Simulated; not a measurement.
Polymorphs of MgCl2 told apart by optics

Method, alike for all: unnamed code, r2SCAN, independent particles, without spin-orbit coupling, line width 0.15 eV (Gaussian).

Structure 1:

```
CELL_PARAMETERS angstrom
3.67203 0.08675 0.00000
1.75836 3.22482 0.00000
0.00000 0.00000 17.75000
ATOMIC_POSITIONS crystal
Cl 0.01322 0.01322 0.57735
Cl 0.34653 0.34653 0.42265
Mg 0.67987 0.67987 0.50000
```

Structure 2:

```
Cl Mg
1.0
     3.89873    0.00000    0.00000
     0.00000    3.89873    0.00000
     0.00000    0.00000   17.70000
Cl Mg
2 1
Direct
  0.50000 0.00000 0.42384
  0.00000 0.50000 0.57616
  0.00000 0.00000 0.50000
```

Spectrum A:

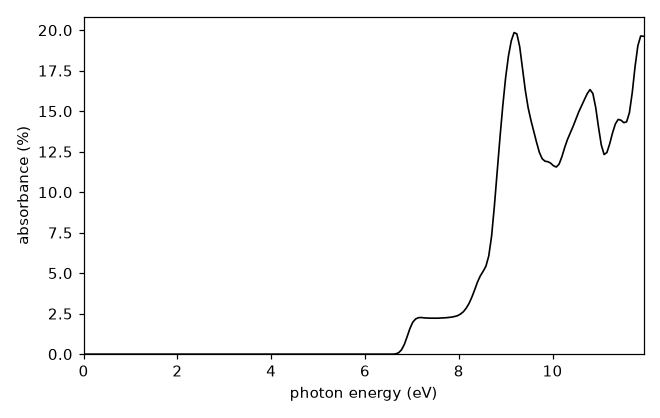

Spectrum B:

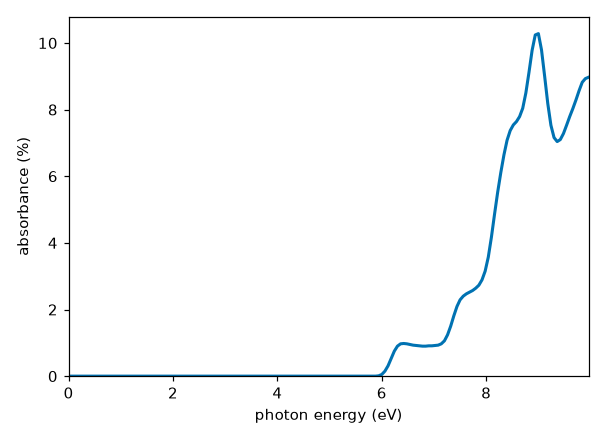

Task: Which spectrum belongs to which structure?

Result: A is structure 1 (P-3m1, 69.2 Å³ an atom): least direct gap 6.91 eV, static polarisability 0.93 Å, strongest peak along the first axis at 9.20 eV. B is structure 2 (P-4m2, 89.7 Å³ an atom): least direct gap 6.18 eV, static polarisability 0.70 Å, strongest peak along the first axis at 8.97 eV.

Note: cells built here by substitution need not match a known phase.

Wall times in the study that this comes from, which may hold more runs than are used here (MgCl2, 3 atoms), on shared hosts:

| run | level | k-mesh | cutoff | dense mesh | hardware | wall time |
| --- | --- | --- | --- | --- | --- | --- |
| cell relaxation | PBE | 8×8×1 | 420 eV | – | 4 threads of AMD EPYC 9R45 (Zen 5) | 3.1 s |
| SCF and bands | PBE | 8×8×1 | 420 eV | – | 4 threads of AMD EPYC 9R45 (Zen 5) | 0.87 s |
| SCF and optical response | r2SCAN | 8×8×1 | 500 eV | 16×16×1 | 4 threads of AMD EPYC 9R45 (Zen 5) | 16 s |
| cell relaxation | PBE | 7×7×1 | 420 eV | – | 4 threads of Intel Xeon 6975P-C (Granite Rapids) | 6.9 s |
| SCF and bands | PBE | 7×7×1 | 420 eV | – | 4 threads of Intel Xeon 6975P-C (Granite Rapids) | 2.9 s |
| SCF and optical response | r2SCAN | 7×7×1 | 500 eV | 12×12×1 | 4 threads of Intel Xeon 6975P-C (Granite Rapids) | 17 s |

[Logs are printed without paths, hosts, clocks, repeated set-up lines and the standing remarks that a program may print on its own settings, such as how far it seeks lower states.]
